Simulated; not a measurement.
# Resistivity of Cu from phonon scattering

Copper (Cu) in the cubic space group Fm3̄m, with a = 3.630 Å. Computed with PBE: phonons by linear response on 6 × 6 × 6 wavevectors and couplings interpolated to a 24 × 24 × 24 mesh, at the computed lattice constants.

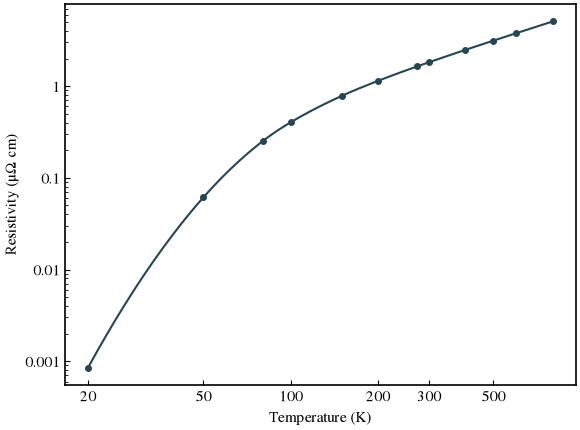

At 300 K scattering by phonons gives 1.82 μΩ cm. The measured resistivity of Cu is 1.73 μΩ cm, so the calculation is 5 % too high. Above room temperature the resistivity rises as T to the power 1.04, almost in proportion to T. Between 20 and 50 K the resistivity rises as T to the power 4.7: fewer phonons are excited, and those that are scatter electrons through small angles. Impurities, defects and surfaces, which add to the resistivity of a real sample, are left out.

The run (DFPT phonons and electron-phonon coupling, PBE, Cu, 1 atom, k-mesh 18×18×18, cutoff 420 eV, q-mesh 6×6×6, dense mesh 24×24×24) took 11 min on 4 threads of Arm Neoverse V2, shared host.
